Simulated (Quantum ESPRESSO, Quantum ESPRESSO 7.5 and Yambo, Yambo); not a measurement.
# A GW chain in Yambo: Mg2Ge (Fm-3m)

Aim: the G0W0 gap of Mg2Ge (Fm-3m) on PBE, step by step.

Method: PBE and many-body steps on it, plane waves, in Quantum ESPRESSO 7.5 and Yambo 5.3.0.

The database entry behind the starting cell differs from later determinations by our own check (0.1 to 0.3 % short, probably kX units), so it need not match the best structure at ambient conditions.

**1. The structure**

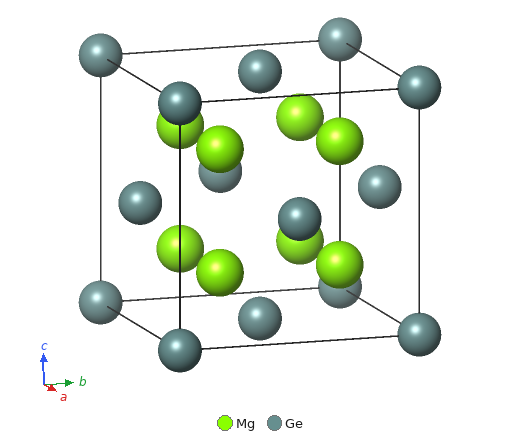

The cell as given, slightly off an axis (magnesium green, germanium teal). This picture shows the conventional cell, with its axes. Some periodic images of atoms are drawn too.

The cell and positions come from the Crystallography Open Database and are kept as given unless a step says otherwise.

**2. Ground state**

This step: Quantum ESPRESSO 7.5; DFT, PBE, plane waves, norm-conserving pseudopotentials.

The ground-state density comes first.

The input, pw.in:

```
&control
  calculation = 'scf'
  prefix = 'x'
  outdir = 'o'
  pseudo_dir = 'pseudo'
/
&system
  ibrav = 0
  nat = 3
  ntyp = 2
  ecutwfc = 116.0
  nbnd = 26
  force_symmorphic = .true.
/
&electrons
  conv_thr = 1e-10
  electron_maxstep = 80
  mixing_beta = 0.5
/
ATOMIC_SPECIES
  Mg 24.305 Mg.upf
  Ge 72.63 Ge.upf
CELL_PARAMETERS angstrom
  0.0000000000 3.1890000000 3.1890000000
  3.1890000000 0.0000000000 3.1890000000
  3.1890000000 3.1890000000 -0.0000000000
ATOMIC_POSITIONS crystal
  Mg 0.2500000000 0.2500000000 0.2500000000
  Mg 0.7500000000 0.7500000000 0.7500000000
  Ge 0.0000000000 0.0000000000 0.0000000000
K_POINTS automatic
  6 6 6 0 0 0
```

Command:

```sh
OMP_NUM_THREADS=1 mpirun -n 4 pw.x -nk 4 -in pw.in > pw.out
```

What it wrote:

```text
Program PWSCF v.7.5 starts

     This program is part of the open-source Quantum ESPRESSO suite
     for quantum simulation of materials; please cite
         "P. Giannozzi et al., J. Phys.:Condens. Matter 21 395502 (2009);
         "P. Giannozzi et al., J. Phys.:Condens. Matter 29 465901 (2017);
         "P. Giannozzi et al., J. Chem. Phys. 152 154105 (2020);
     in publications or presentations arising from this work. More details at
     Message from routine setup:
     using ibrav=0 with symmetry is DISCOURAGED, use correct ibrav instead

     G-vector sticks info

     bravais-lattice index     =            0
     lattice parameter (alat)  =       8.5225  a.u.
     unit-cell volume          =     437.7137 (a.u.)^3
     number of atoms/cell      =            3
     number of atomic types    =            2
     number of electrons       =        42.00
     number of Kohn-Sham states=           26
     kinetic-energy cutoff     =     116.0000  Ry
     charge density cutoff     =     464.0000  Ry
     scf convergence threshold =      1.0E-10
     mixing beta               =       0.5000
     number of iterations used =            8  plain     mixing
     Exchange-correlation= PBE
                           (   1   4   3   4   0   0   0)

     celldm(1)=   8.522527  celldm(2)=   0.000000  celldm(3)=   0.000000
     celldm(4)=   0.000000  celldm(5)=   0.000000  celldm(6)=   0.000000

     crystal axes: (cart. coord. in units of alat)
               a(1) = (   0.000000   0.707107   0.707107 )
               a(2) = (   0.707107   0.000000   0.707107 )
               a(3) = (   0.707107   0.707107  -0.000000 )

     reciprocal axes: (cart. coord. in units 2 pi/alat)
               b(1) = ( -0.707107  0.707107  0.707107 )
               b(2) = (  0.707107 -0.707107  0.707107 )
               b(3) = (  0.707107  0.707107 -0.707107 )
     Pseudo is Norm-conserving, Zval = 10.0
     Generated using ONCVPSP code by D. R. Hamann
     Using radial grid of 1510 points,  4 beta functions with:
     Pseudo is Norm-conserving + core correction, Zval = 22.0
     Generated using ONCVPSP code by D. R. Hamann
     Using radial grid of 1560 points,  6 beta functions with:
     Mg               10.00    24.30500     Mg( 1.00)
     Ge               22.00    72.63000     Ge( 1.00)

     48 Sym. Ops., with inversion, found

   Cartesian axes

     site n.     atom                  positions (alat units)
         1        Mg     tau(   1) = (   0.3535534   0.3535534   0.3535534  )
         2        Mg     tau(   2) = (   1.0606602   1.0606602   1.0606602  )
         3        Ge     tau(   3) = (   0.0000000   0.0000000   0.0000000  )

     number of k points=    16
                       cart. coord. in units 2pi/alat
        k(    1) = (   0.0000000   0.0000000   0.0000000), wk =   0.0092593
        k(    2) = (   0.1178511   0.1178511  -0.1178511), wk =   0.0740741
        k(    3) = (   0.2357023   0.2357023  -0.2357023), wk =   0.0740741
        k(    4) = (  -0.3535534  -0.3535534   0.3535534), wk =   0.0370370
        k(    5) = (   0.2357023   0.0000000  -0.0000000), wk =   0.0555556
        k(    6) = (   0.3535534   0.1178511  -0.1178511), wk =   0.2222222
        k(    7) = (  -0.2357023  -0.4714045   0.4714045), wk =   0.2222222
        k(    8) = (  -0.1178511  -0.3535534   0.3535534), wk =   0.2222222
        k(    9) = (   0.0000000  -0.2357023   0.2357023), wk =   0.1111111
        k(   10) = (   0.4714045   0.0000000  -0.0000000), wk =   0.0555556
     [... 4 further rows ...]
        k(   15) = (  -0.1178511  -0.3535534   0.5892557), wk =   0.2222222
        k(   16) = (  -0.7071068   0.2357023   0.0000000), wk =   0.1111111

     Dense  grid:    74129 G-vectors     FFT dimensions: (  60,  60,  60)

     Initial potential from superposition of free atoms

     starting charge      41.9976, renormalised to      42.0000
     Starting wfcs are   23 randomized atomic wfcs +    3 random wfcs

     per-process dynamical memory:    60.1 Mb

     Self-consistent Calculation

     iteration #  1     ecut=   116.00 Ry     beta= 0.50

     Threshold (ethr) on eigenvalues was too large:
     Diagonalizing with lowered threshold

     total energy              =    -796.91517570 Ry
     estimated scf accuracy    <       0.11706956 Ry

     iteration #  2     ecut=   116.00 Ry     beta= 0.50

     total energy              =    -796.93221540 Ry
     estimated scf accuracy    <       0.00670812 Ry

     iteration #  3     ecut=   116.00 Ry     beta= 0.50

     total energy              =    -796.93277410 Ry
     estimated scf accuracy    <       0.00112700 Ry

     iteration #  4     ecut=   116.00 Ry     beta= 0.50

     total energy              =    -796.93281305 Ry
     estimated scf accuracy    <       0.00008416 Ry

     iteration #  5     ecut=   116.00 Ry     beta= 0.50

     total energy              =    -796.93281725 Ry
     estimated scf accuracy    <       0.00000190 Ry

     iteration #  6     ecut=   116.00 Ry     beta= 0.50

     total energy              =    -796.93281765 Ry
     estimated scf accuracy    <       0.00000093 Ry

     iteration #  7     ecut=   116.00 Ry     beta= 0.50

     total energy              =    -796.93281782 Ry
     estimated scf accuracy    <          3.1E-09 Ry

     iteration #  8     ecut=   116.00 Ry     beta= 0.50

     total energy              =    -796.93281782 Ry
     estimated scf accuracy    <          5.4E-10 Ry

     iteration #  9     ecut=   116.00 Ry     beta= 0.50

     End of self-consistent calculation

          k = 0.0000 0.0000 0.0000 (  9257 PWs)   bands (ev):

  -155.2770-102.4054-102.4054-102.4054 -68.6299 -68.6270 -35.4076 -35.4076
   -35.4076 -35.3938 -35.3938 -35.3938 -16.1336 -16.1336 -16.1336 -16.1155
   -16.1155  -2.2447   7.5212   7.5212   7.5212   8.5667  10.3316  10.3316
    10.3316  13.6739

          k = 0.1179 0.1179-0.1179 (  9270 PWs)   bands (ev):

  -155.2770-102.4054-102.4054-102.4054 -68.6297 -68.6272 -35.4067 -35.4066
   -35.4066 -35.3948 -35.3947 -35.3947 -16.1336 -16.1333 -16.1333 -16.1154
   -16.1154  -2.0155   5.5982   7.2666   7.2666   9.1370  10.7413  10.7413
    11.2789  12.6545

          k = 0.2357 0.2357-0.2357 (  9222 PWs)   bands (ev):

  -155.2770-102.4054-102.4054-102.4054 -68.6292 -68.6278 -35.4044 -35.4042
   -35.4042 -35.3976 -35.3973 -35.3973 -16.1336 -16.1328 -16.1328 -16.1153
   -16.1153  -1.4263   3.5768   6.9150   6.9150   8.7109  10.5504  10.5504
    12.6183  13.5621

          k =-0.3536-0.3536 0.3536 (  9264 PWs)   bands (ev):

     [... further k-points ...]

     highest occupied, lowest unoccupied level (ev):     7.5212    7.6559

!    total energy              =    -796.93281782 Ry
     estimated scf accuracy    <          2.1E-11 Ry

     The total energy is the sum of the following terms:
     one-electron contribution =    -720.71129743 Ry
     hartree contribution      =     347.47108677 Ry
     xc contribution           =     -86.86310765 Ry
     ewald contribution        =    -336.82949950 Ry

     convergence has been achieved in   9 iterations

     XML data file, charge density, pseudopotentials, collected wavefunctions

=------------------------------------------------------------------------------=
   JOB DONE.
=------------------------------------------------------------------------------=
```

Elapsed: 16 s, on 4 MPI ranks of Arm Neoverse V1, shared host; peak memory 0.5 GiB.

Numbers from this step:

```
total energy               : -10842.8234 eV
gap                        : 0.1347 eV
k of the valence top       : 0, 0, 0
k of the conduction bottom : 0, -0.5, -0.5
least direct gap           : 1.045 eV
```

The gap is indirect, with the least direct gap 0.91 eV higher.

**3. Bands along the symmetry lines**

Levels along a band path, at the cheap level, show where the edges lie and whether the meshes to come will hold them.

The input, pw.in:

```
&control
  calculation = 'bands'
  prefix = 'x'
  outdir = 'o'
  pseudo_dir = 'pseudo'
/
&system
  ibrav = 0
  nat = 3
  ntyp = 2
  ecutwfc = 116.0
  nbnd = 27
  force_symmorphic = .true.
/
&electrons
  conv_thr = 1e-9
  electron_maxstep = 80
  diago_full_acc = .true.
  diago_thr_init = 5e-6
/
ATOMIC_SPECIES
  Mg 24.305 Mg.upf
  Ge 72.63 Ge.upf
CELL_PARAMETERS angstrom
  0.0000000000 3.1890000000 3.1890000000
  3.1890000000 0.0000000000 3.1890000000
  3.1890000000 3.1890000000 -0.0000000000
ATOMIC_POSITIONS crystal
  Mg 0.2500000000 0.2500000000 0.2500000000
  Mg 0.7500000000 0.7500000000 0.7500000000
  Ge 0.0000000000 0.0000000000 0.0000000000
K_POINTS crystal
  50
  0.00000000 0.00000000 0.00000000 1
  0.06250000 0.00000000 0.06250000 1
  0.12500000 0.00000000 0.12500000 1
  0.18750000 0.00000000 0.18750000 1
  0.25000000 0.00000000 0.25000000 1
  0.31250000 0.00000000 0.31250000 1
  0.37500000 0.00000000 0.37500000 1
  0.43750000 0.00000000 0.43750000 1
  0.50000000 0.00000000 0.50000000 1
  0.51562500 0.03125000 0.51562500 1
  0.53125000 0.06250000 0.53125000 1
  0.54687500 0.09375000 0.54687500 1
  0.56250000 0.12500000 0.56250000 1
  0.57812500 0.15625000 0.57812500 1
  0.59375000 0.18750000 0.59375000 1
  0.60937500 0.21875000 0.60937500 1
  0.62500000 0.25000000 0.62500000 1
  0.37500000 0.37500000 0.75000000 1
  0.32812500 0.32812500 0.65625000 1
  0.28125000 0.28125000 0.56250000 1
  0.23437500 0.23437500 0.46875000 1
  0.18750000 0.18750000 0.37500000 1
  0.14062500 0.14062500 0.28125000 1
  0.09375000 0.09375000 0.18750000 1
  0.04687500 0.04687500 0.09375000 1
  0.00000000 0.00000000 0.00000000 1
  0.06250000 0.06250000 0.06250000 1
  0.12500000 0.12500000 0.12500000 1
  0.18750000 0.18750000 0.18750000 1
  0.25000000 0.25000000 0.25000000 1
  0.31250000 0.31250000 0.31250000 1
  0.37500000 0.37500000 0.37500000 1
  0.43750000 0.43750000 0.43750000 1
  0.50000000 0.50000000 0.50000000 1
  0.50000000 0.46875000 0.53125000 1
  0.50000000 0.43750000 0.56250000 1
  0.50000000 0.40625000 0.59375000 1
  0.50000000 0.37500000 0.62500000 1
  0.50000000 0.34375000 0.65625000 1
  0.50000000 0.31250000 0.68750000 1
  0.50000000 0.28125000 0.71875000 1
  0.50000000 0.25000000 0.75000000 1
  0.50000000 0.21875000 0.71875000 1
  0.50000000 0.18750000 0.68750000 1
  0.50000000 0.15625000 0.65625000 1
  0.50000000 0.12500000 0.62500000 1
  0.50000000 0.09375000 0.59375000 1
  0.50000000 0.06250000 0.56250000 1
  0.50000000 0.03125000 0.53125000 1
  0.50000000 0.00000000 0.50000000 1
```

What it wrote:

```text
[banner, memory and clock lines left out]
Program PWSCF v.7.5 starts

     Atomic positions and unit cell read from directory:
     o/x.save/

     Message from routine setup:
     using ibrav=0 with symmetry is DISCOURAGED, use correct ibrav instead

     G-vector sticks info

     bravais-lattice index     =            0
     lattice parameter (alat)  =       8.5225  a.u.
     unit-cell volume          =     437.7137 (a.u.)^3
     number of atoms/cell      =            3
     number of atomic types    =            2
     number of electrons       =        42.00
     number of Kohn-Sham states=           27
     kinetic-energy cutoff     =     116.0000  Ry
     charge density cutoff     =     464.0000  Ry
     Exchange-correlation= PBE
                           (   1   4   3   4   0   0   0)

     celldm(1)=   8.522527  celldm(2)=   0.000000  celldm(3)=   0.000000
     celldm(4)=   0.000000  celldm(5)=   0.000000  celldm(6)=   0.000000

     crystal axes: (cart. coord. in units of alat)
               a(1) = (   0.000000   0.707107   0.707107 )
               a(2) = (   0.707107   0.000000   0.707107 )
               a(3) = (   0.707107   0.707107  -0.000000 )

     reciprocal axes: (cart. coord. in units 2 pi/alat)
               b(1) = ( -0.707107  0.707107  0.707107 )
               b(2) = (  0.707107 -0.707107  0.707107 )
               b(3) = (  0.707107  0.707107 -0.707107 )
     Pseudo is Norm-conserving, Zval = 10.0
     Generated using ONCVPSP code by D. R. Hamann
     Using radial grid of 1510 points,  4 beta functions with:
     Pseudo is Norm-conserving + core correction, Zval = 22.0
     Generated using ONCVPSP code by D. R. Hamann
     Using radial grid of 1560 points,  6 beta functions with:
     Mg               10.00    24.30500     Mg( 1.00)
     Ge               22.00    72.63000     Ge( 1.00)

     48 Sym. Ops., with inversion, found

   Cartesian axes

     site n.     atom                  positions (alat units)
         1        Mg     tau(   1) = (   0.3535534   0.3535534   0.3535534  )
         2        Mg     tau(   2) = (   1.0606602   1.0606602   1.0606602  )
         3        Ge     tau(   3) = (   0.0000000   0.0000000   0.0000000  )

     number of k points=    50
                       cart. coord. in units 2pi/alat
        k(    1) = (   0.0000000   0.0000000   0.0000000), wk =   0.0400000
        k(    2) = (   0.0000000   0.0883883   0.0000000), wk =   0.0400000
        k(    3) = (   0.0000000   0.1767767   0.0000000), wk =   0.0400000
[...]
[... 38 further rows ...]
        k(   49) = (   0.0441942   0.7071068   0.0000000), wk =   0.0400000
        k(   50) = (   0.0000000   0.7071068   0.0000000), wk =   0.0400000

     Dense  grid:    74129 G-vectors     FFT dimensions: (  60,  60,  60)

     The potential is recalculated from file :
     o/x.save/charge-density

     Starting wfcs are   23 randomized atomic wfcs +    4 random wfcs

     Band Structure Calculation

     End of band structure calculation

          k = 0.0000 0.0000 0.0000 (  9257 PWs)   bands (ev):

  -155.2769-102.4054-102.4054-102.4054 -68.6299 -68.6270 -35.4075 -35.4075
   -35.4075 -35.3938 -35.3938 -35.3938 -16.1335 -16.1335 -16.1335 -16.1154
   -16.1154  -2.2447   7.5212   7.5212   7.5212   8.5667  10.3316  10.3316
    10.3316  13.6507  13.6739

          k = 0.0000 0.0884 0.0000 (  9297 PWs)   bands (ev):

  -155.2769-102.4054-102.4054-102.4054 -68.6299 -68.6271 -35.4076 -35.4076
   -35.4069 -35.3944 -35.3937 -35.3937 -16.1336 -16.1335 -16.1335 -16.1155
[...]
10.5582  12.8508  13.7049

          k = 0.0000 0.1768 0.0000 (  9265 PWs)   bands (ev):

  -155.2769-102.4054-102.4054-102.4054 -68.6298 -68.6272 -35.4078 -35.4078
[...]
11.1200  11.8915  13.8673

          k = 0.0000 0.2652-0.0000 (  9245 PWs)   bands (ev):

[...]
k =-0.0000 0.4419 0.0000 (  9229 PWs)   bands (ev):

[...]
k = 0.0000 0.5303-0.0000 (  9244 PWs)   bands (ev):

[...]
k =-0.0000 0.6187 0.0000 (  9236 PWs)   bands (ev):

[...]
k = 0.5303 0.5303-0.0000 (  9214 PWs)   bands (ev):

[...]
k = 0.1326 0.7071-0.0000 (  9222 PWs)   bands (ev):

[...]
k = 0.0884 0.7071-0.0000 (  9222 PWs)   bands (ev):

[...]
k = 0.0442 0.7071 0.0000 (  9228 PWs)   bands (ev):

  -155.2769-102.4054-102.4054-102.4054 -68.6289 -68.6280 -35.4111 -35.4092
[...]
15.4546  15.9431  16.4983

          k = 0.0000 0.7071 0.0000 (  9272 PWs)   bands (ev):

  -155.2769-102.4054-102.4054-102.4054 -68.6289 -68.6280 -35.4111 -35.4092
   -35.4092 -35.3924 -35.3924 -35.3910 -16.1350 -16.1314 -16.1314 -16.1162
   -16.1143  -0.5375   2.9739   5.4995   5.4995   7.6559   8.0643  15.4447
    15.4447  16.4434  16.5541

     XML data file, pseudopotentials, collected wavefunctions
```

The job ended after 11 s (4 MPI ranks; peak memory 0.41 GiB; 45 s of CPU time).

This step gave:

| Quantity | Value |
| --- | --- |
| gap | 0.1347 eV |
| k of the valence top | 0, 0, 0 |
| k of the conduction bottom | 0.5, 0, 0.5 |
| least direct gap | 1.045 eV |

The gap is 0.135 eV, as in the run before at this level.

The electronic bands at the labelled points (eV, zero at the top of the highest filled band):

| point | band 18 | band 19 | band 20 | band 21 | band 22 | band 23 | band 24 | band 25 |
| --- | --- | --- | --- | --- | --- | --- | --- | --- |
| Γ | -9.77 | 0.00 | 0.00 | 0.00 | 1.05 | 2.81 | 2.81 | 2.81 |
| X | -8.06 | -4.55 | -2.02 | -2.02 | 0.13 | 0.54 | 7.92 | 7.92 |
| U | -8.08 | -4.11 | -3.52 | -1.69 | 0.70 | 3.13 | 6.06 | 6.10 |
| jump to K | -8.08 | -4.11 | -3.52 | -1.69 | 0.70 | 3.13 | 6.06 | 6.10 |
| Γ | -9.77 | 0.00 | 0.00 | 0.00 | 1.05 | 2.81 | 2.81 | 2.81 |
| L | -8.52 | -4.87 | -0.74 | -0.74 | 1.01 | 2.75 | 2.75 | 4.84 |
| W | -8.03 | -3.69 | -3.69 | -2.72 | 2.78 | 3.73 | 3.78 | 3.78 |
| X | -8.06 | -4.55 | -2.02 | -2.02 | 0.13 | 0.54 | 7.92 | 7.92 |

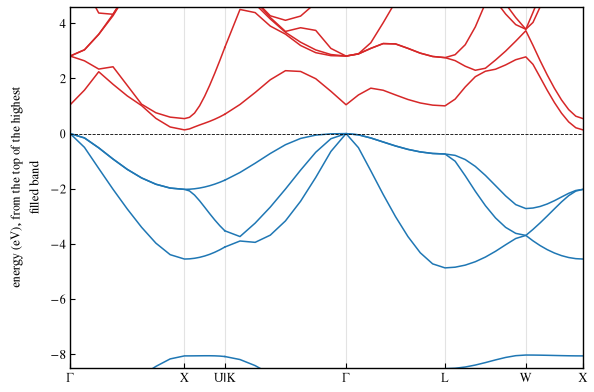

Electronic bands along the path; lines of filled and empty bands in two colours.

(Part 1 of 3 ends here.)

[Paths, hosts, dates, memory and timing lines, banners, echoed tables and standing remarks are left out of the program output.]

[Logs are printed without paths, hosts, clocks, repeated set-up lines and the standing remarks that a program may print on its own settings, such as how far it seeks lower states.]

[Runs of the session that timed out or met a known fault of the program may be left out.]

[Hosts, paths, dates, database ids (printed as entryN), source tags and the programs' standing remarks are cut or masked in the printed files.]
